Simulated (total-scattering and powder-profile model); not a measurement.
# Na₂S: G(r) from the crystal structure

Na₂S in the cubic space group Fm3̄m, a = 6.547 Å. G(r) = 4πr(ρ(r) − ρ₀) was simulated for X-rays from the atoms' positions and thermal motion, cut at Q = 20 Å⁻¹ as a measurement would be.

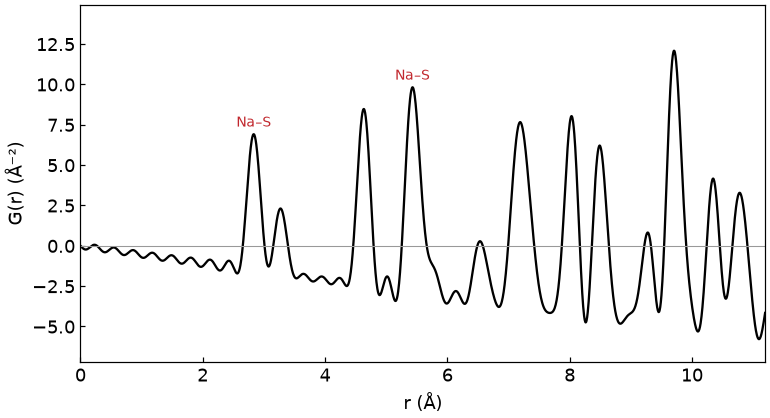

Na–S pairs make the first peak, at 2.83 Å. In the structure Na has four S neighbours at 2.83 Å. Next come Na–Na pairs at 3.27 Å. Below the first distance there are no pairs, so G(r) falls along −4πρ₀r, here with ρ₀ = 0.043 atoms/Å³; the ripples on that line and between the peaks come from the cut at Q = 20 Å⁻¹. With X-rays a pair counts by the product of its electrons: S–S weighs 2.1 times as much as Na–Na.

| pair | distance (Å) | neighbours per first atom |
| --- | --- | --- |
| Na–S | 2.83 | 4 |
| Na–Na | 3.27 | 6 |
| Na–Na | 4.63 | 12 |
| S–S | 4.63 | 12 |
| Na–S | 5.43 | 12 |
| Na–Na | 5.67 | 8 |
